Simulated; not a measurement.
## Run report: Ti$_{5}$Al$_{2}$C$_{3}$, single-point calculation

The run: single-point calculation of Ti$_{5}$Al$_{2}$C$_{3}$ (P1, 10 atoms in the cell). Method and program: DFT PBE, scalar-relativistic, plane waves, PAW, no spin polarisation.

The structure derives from a Materials Project entry. It belongs to a series of runs on one base structure; here: kmesh displaced: [4, 4, 4] Gamma-centred. Figures and captions count atoms from 1; the log counts them from 0 in places.

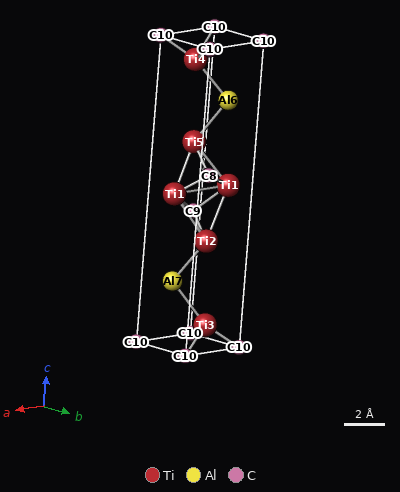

The structure as given in the input (ball-and-stick view of the cell of the calculation, set on other vectors, seen at an oblique angle; atoms are numbered from 1 in the order of the input).

Input:
```yaml
crystal:
  lattice:
    - [1.4550139646, 0.912850495, 16.304428796]
    - [-1.5897747995, 0.8864538016, 16.3186508648]
    - [-0.0902406245, -1.7915842942, 16.3111172343]
  atoms:
    - { symbol: Ti, position: [0.5002321484, 0.480165153, 0.5265810867] }
    - { symbol: Ti, position: [0.7791409934, 0.7948524289, 0.7783205136] }
    - { symbol: Ti, position: [0.6835407411, 0.6951826627, 0.6911569219] }
    - { symbol: Ti, position: [0.3114689155, 0.2997078662, 0.3137423343] }
    - { symbol: Ti, position: [0.2313869438, 0.2085386062, 0.2059766869] }
    - { symbol: Al, position: [0.5868367347, 0.6041994935, 0.6025040311] }
    - { symbol: Al, position: [0.4277192166, 0.3926873942, 0.3897303605] }
    - { symbol: C, position: [0.8670097721, 0.8401828461, 0.8668220523] }
    - { symbol: C, position: [0.1540748685, 0.1222060645, 0.1369730737] }
    - { symbol: C, position: [0.0017755589, 0.0044494509, -0.0066066448] }
basis:
  ecutwfc: 420
kpoints:
  mp_grid: { grid: [4, 4, 4] }
hamiltonian:
  xc: pbe
scf:
  occupations: { method: gaussian, width: 0.1 }
output:
  forces: true
  stress: true
  eigenvalues: true
```

Command:
```bash
dft run input.yaml --threads 2 --pin off --max-ram 5120MiB --backend cpu --events-out ev --progress --plain --runs-dir out
```

Log:
```
basis.fft_grid_basis auto: the FFT boxes are laid along the combinations [[1, -1, 0], [0, 1, -1], [1, 0, 0]] of the cell's own vectors, 3.045, 3.069 and 16.395 Å long. The dense box has 24×24×120 points. Along the cell's own vectors, as sized, it would have 120×120×120, 25.00 times as many. basis.fft_grid_basis: typed keeps the cell's own vectors: state it where this run's energies or levels are differenced outside the engine with another run's, or held beside a run that keeps those vectors.
Engine: dft, aarch64-unknown-linux-gnu
Pseudopotentials: kind: paw
Pseudopotential: Ti, paw, valence charge 12, recommended cutoff 420 eV (normal), Ti.paw
Pseudopotential: Al, paw, valence charge 3, recommended cutoff 420 eV (normal), Al.paw
Pseudopotential: C, paw, valence charge 4, recommended cutoff 420 eV (normal), C.paw
Functional definition: PBE
  parameter kappa = 0.804
  parameter beta = 0.06672455060314922
  exchange = pbe_x(kappa = kappa, mu = beta*pi^2/3)
  correlation = pbe_c(beta = beta)
Crystal: 10 atoms, lattice volume = 133.647 Å³
Basis set: ecut = 420 eV, 2601 PW (Γ), FFT grids on a1−a2, a2−a3, a1, exchange–correlation on 48×48×240 points (8 copies of the dense FFT grid, shifted against one another)
Bands: 49, of which v1, the nominal top of the filled ones, is band 39 counted from 1 (38 counted from 0)
Symmetry: 1 space group operations
Space group: P1 (ITA 1), of the structure as read, at distance tolerance 5.1e-5 Å
k-points: 36 of 64 (time reversal used)
Non-local potential: Ti, projectors of the file, l = 0: 3, l = 1: 2, l = 2: 3, l = 3: 1
Non-local potential: Al, projectors of the file, l = 0: 2, l = 1: 2, l = 2: 1
Non-local potential: C, projectors of the file, l = 0: 2, l = 1: 2, l = 2: 1
PAW form: soft (Blöchl's): semilocal exchange-correlation on the pseudo side does not see the compensation charge
PAW one-centre angular grid: Ti, 590 points (default); XC on 64 Gauss nodes
PAW one-centre angular grid: Al, 110 points (default); XC on 64 Gauss nodes
PAW one-centre angular grid: C, 110 points (default); XC on 64 Gauss nodes
Initial density: superposition of atomic densities (neutral atoms: chi_scale 0, normalization atom), corrected by the library's trained network
Initial wavefunctions: pseudopotential atomic-orbital guess
Functional: x = pbe(κ = 0.804, μ = 0.2195149727645171), c = pbe(β = 0.06672455060314922)
SCF iter   1: F=—  HF=-14332.980485 eV  |F-HF|=—  |Δ(HF+E_count)|=         —  Δρ=3.95e-3  dr2=8.93e-2  ethr=1.77e-3  ⟨swp⟩=5.2  Hψ=7059  notcnv=0
preconditioner: auto → Kerker (q_TF=auto, 2.494 Å⁻¹)  [metal: Δε(μ)=0.088 eV  Ē_g=5.600 eV  σ=0.100 eV  W_gap=0.46  n_scr=36 (ndim 8)  ℏωp=19.8 eV  f_vac=0.000  D(μ)=2.59/eV (n_scr^D=8)]
SCF iter   2: F=—  HF=-14332.975890 eV  |F-HF|=—  |Δ(HF+E_count)|=   4.60e-3  Δρ=1.98e-3  dr2=3.36e-2  ethr=1.14e-4  ⟨swp⟩=1.0  Hψ=2052  notcnv=0  defer=1
SCF iter   3: F=—  HF=-14332.974161 eV  |F-HF|=—  |Δ(HF+E_count)|=   1.73e-3  Δρ=4.38e-4  dr2=3.37e-3  ethr=4.30e-5  ⟨swp⟩=1.2  Hψ=1668  notcnv=0  defer=1
SCF iter   4: F=—  HF=-14332.973982 eV  |F-HF|=—  |Δ(HF+E_count)|=   1.79e-4  Δρ=2.39e-4  dr2=4.65e-4  ethr=4.32e-6  ⟨swp⟩=1.7  Hψ=1738  notcnv=0  defer=1
SCF iter   5: F=—  HF=-14332.973957 eV  |F-HF|=—  |Δ(HF+E_count)|=   2.53e-5  Δρ=7.37e-5  dr2=5.91e-5  ethr=5.97e-7  ⟨swp⟩=2.0  Hψ=2000  notcnv=0  defer=1
SCF iter   6: F=—  HF=-14332.973909 eV  |F-HF|=—  |Δ(HF+E_count)|=   4.84e-5  Δρ=3.07e-5  dr2=1.10e-5  ethr=7.58e-8  ⟨swp⟩=1.9  Hψ=1922  notcnv=0  defer=1
SCF iter   7: F=—  HF=-14332.973908 eV  |F-HF|=—  |Δ(HF+E_count)|=   5.97e-7  Δρ=1.09e-5  dr2=6.26e-7  ethr=1.41e-8  ⟨swp⟩=1.7  Hψ=1865  notcnv=0  defer=1
SCF iter   8: F=—  HF=-14332.973908 eV  |F-HF|=—  |Δ(HF+E_count)|=   6.82e-8  Δρ=4.88e-6  dr2=1.12e-7  ethr=1.28e-10  ⟨swp⟩=10.5  Hψ=6822  notcnv=0
SCF iter   9: F=-14332.973908 eV  HF=-14332.973908 eV  |F-HF|=4.51e-9  |Δ(HF+E_count)|=   9.47e-9  Δρ=1.31e-6  dr2=5.81e-9  ethr=1.28e-10  ⟨swp⟩=3.5  Hψ=4769  notcnv=0
SCF 1 converged in 9 iterations: F = -14332.973908 eV  dr2 = 5.81e-9
  greatest PAW one-centre occupation: 0.999 electrons in one spin orbital (limit 2), on the Ti atom at site 0 (counted from 0), in its partial waves of l = 0
SCF converged after 9 iterations
Free energy (F): -14332.973908 eV
Harris-Foulkes:  -14332.973908 eV  (|F-HF|=4.51e-9)
Internal energy: -14332.962491 eV  (E = F + TS)
E sigma→0 (E₀):  -14332.968200 eV
Entropy (-TS):   -0.011416 eV (-1.142 meV/atom)
Fermi energy:    11.837342 eV
--- Per-component energies (eV) ---
  E_band       = -774.147924
  E_kinetic    = 1677.106968
  E_local      = -7527.793700  (includes V_loc(G=0)·N_el)
  E_nonlocal   = 133.182570
  E_hartree    = 3336.194236
  E_xc         = -716.238796
  E_vxc        = -853.528565  (∫ρ·V_xc dr)
  E_paw        = -6466.233832  (= ΣΔE_a)
  E_vpaw       = -875.506526  (= ΣTr[D̂ρ^β])
  E_aug_tail   = 0.000635  (compensation charges beyond the density's cutoff)
  E_ewald      = -4769.180573
  E_smearing   = -0.011416  (= −TS)
  E_closure    = -0.000000  (closes the sum)
  Σ components = -14332.973908   (vs F -14332.973908, Δ=0.00e0)
--- Forces (eV/Å), atoms counted from 1 ---
  atom   1  Ti    -0.06207687     0.76142454    -2.92706829
  atom   2  Ti     0.66354448    -0.07606026    -0.06241387
  atom   3  Ti     0.29434861     0.18070269    -0.36861195
  atom   4  Ti    -0.32362467     0.23675029     1.32061206
  atom   5  Ti     0.13091660    -0.47709353     0.55563449
  atom   6  Al     0.14471659    -0.02787861    -0.97201385
  atom   7  Al    -0.17604066    -0.02063501    -0.05906675
  atom   8  C     -0.09725736    -0.02711503     1.55249622
  atom   9  C     -0.61829140    -0.18589005     1.32954858
  atom  10  C      0.04376608    -0.36420395    -0.36912423
  max |Σ_I F_I| component: 7.60e-6 eV/Å
--- Stress (GPa, compression-positive) ---
        3.070052      -2.161133       0.934702
       -2.161133      -2.667648      -0.902580
        0.934702      -0.902580      -2.255329
  P = ⅓ Tr σ = -0.6176 GPa (-6.176 kbar)
--- Band table (eV; the first three rows and the last of 36) ---
  k-point 0: bands = ["-44.8486", "-44.7535", "-44.7063", "-44.6992", "-44.6182", "-21.3778", "-21.2092", "-21.1024", "-20.9377", "-20.9008", "-20.8883", "-20.8809", "-20.8556", "-20.8407", "-20.8224", "-20.7998", "-20.7653", "-20.7507", "-20.6992", "-20.6719", "0.0596", "0.7706", "1.4090", "4.0494", "4.2075", "6.4919", "7.0070", "8.7241", "8.9887", "9.1313", "9.6633", "9.7151", "9.9390", "10.0999", "10.3234", "10.5397", "12.2134", "12.3812", "12.5295", "12.6206", "12.7018", "12.9758", "13.4221", "13.5234", "13.5957", "13.6329", "13.6717", "13.7572", "14.2935"]
  k-point 1: bands = ["-44.8200", "-44.7370", "-44.6870", "-44.6741", "-44.6017", "-21.3260", "-21.1662", "-21.1628", "-21.0665", "-21.0035", "-20.9715", "-20.9595", "-20.9493", "-20.8959", "-20.8681", "-20.8606", "-20.8324", "-20.8321", "-20.7953", "-20.6996", "0.9525", "1.4685", "1.8196", "5.1501", "5.2567", "7.4185", "7.7709", "8.1917", "8.3931", "8.6786", "9.2568", "9.3662", "9.9230", "10.2461", "10.3240", "10.6799", "11.2472", "11.5027", "11.9405", "12.1218", "12.9149", "13.1288", "13.2753", "13.4330", "13.6905", "13.7703", "13.9967", "14.0158", "14.4973"]
  k-point 2: bands = ["-44.7898", "-44.7222", "-44.6672", "-44.6482", "-44.5857", "-21.3457", "-21.3035", "-21.1793", "-21.1470", "-21.1237", "-21.0646", "-21.0126", "-21.0007", "-20.9428", "-20.9290", "-20.9012", "-20.8805", "-20.8577", "-20.8380", "-20.7269", "1.8195", "2.1881", "2.3779", "6.5022", "7.0869", "7.7791", "8.2732", "8.3095", "8.7786", "8.9352", "9.0433", "9.1309", "9.2576", "9.4770", "9.8019", "10.2880", "10.4693", "10.6615", "10.9217", "11.0156", "13.3063", "13.7114", "13.8676", "14.0670", "14.2390", "14.5275", "14.6303", "14.7216", "14.7796"]
  k-point 35: bands = ["-44.8486", "-44.7535", "-44.7063", "-44.6992", "-44.6182", "-21.3778", "-21.2092", "-21.1024", "-20.9377", "-20.9008", "-20.8883", "-20.8809", "-20.8556", "-20.8407", "-20.8224", "-20.7998", "-20.7653", "-20.7507", "-20.6992", "-20.6719", "0.0600", "0.7679", "1.4129", "3.9619", "4.3162", "6.3301", "7.2414", "8.5025", "8.9830", "9.1314", "9.6741", "9.9372", "10.0755", "10.0981", "10.2580", "10.3496", "12.2566", "12.3736", "12.5137", "12.6204", "12.7015", "12.9755", "13.4228", "13.5231", "13.5950", "13.6335", "13.6697", "13.7605", "14.2912"]
```

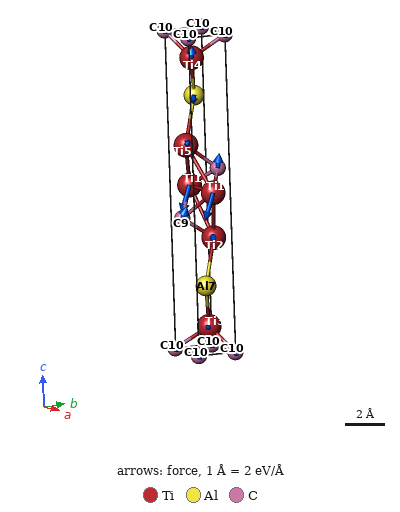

Forces on the atoms as blue arrows (ball-and-stick view of the cell of the calculation, set on other vectors, seen slightly off an axis; atoms are numbered from 1 in the order of the input); the smallest are left out. The largest act on Ti1 (3.03 eV/Å); C8 (1.56 eV/Å); C9 (1.48 eV/Å); Ti4 (1.38 eV/Å), among others. 

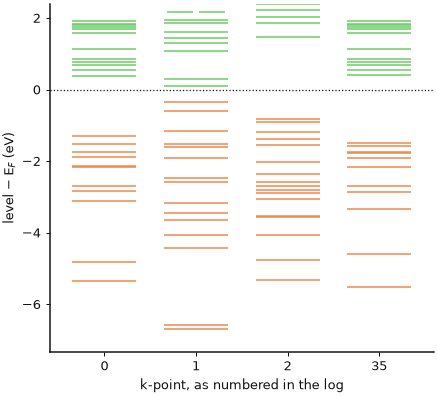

Kohn–Sham levels near the Fermi level (dotted) at the few k-points that the log prints; levels within 0.02 eV of each other stand side by side. The system is metallic on the full mesh.

Summary:

```json
{"quantity": "outcome", "value": "converged"}
{"quantity": "space group (tolerance 0.01 Å)", "value": "P1 (1)"}
{"quantity": "electrons treated", "value": "78"}
{"quantity": "free energy", "value": "−14332.9739 eV"}
{"quantity": "Fermi energy", "value": "11.837 eV"}
{"quantity": "gap on the k-point mesh", "value": "none (metallic)"}
{"quantity": "pressure", "value": "−0.62 GPa"}
{"quantity": "largest force (length of the vector)", "value": "3.025 eV/Å"}
{"quantity": "hardware", "value": "2 threads of Arm Neoverse N1, 54 GiB of memory available, shared host"}
{"quantity": "wall time", "value": "19 s (CPU time 38 s)"}
{"quantity": "peak memory", "value": "0.48 GiB"}
```

Remarks:

The k-point mesh is coarse for a cell of this size, so the results may not be converged.
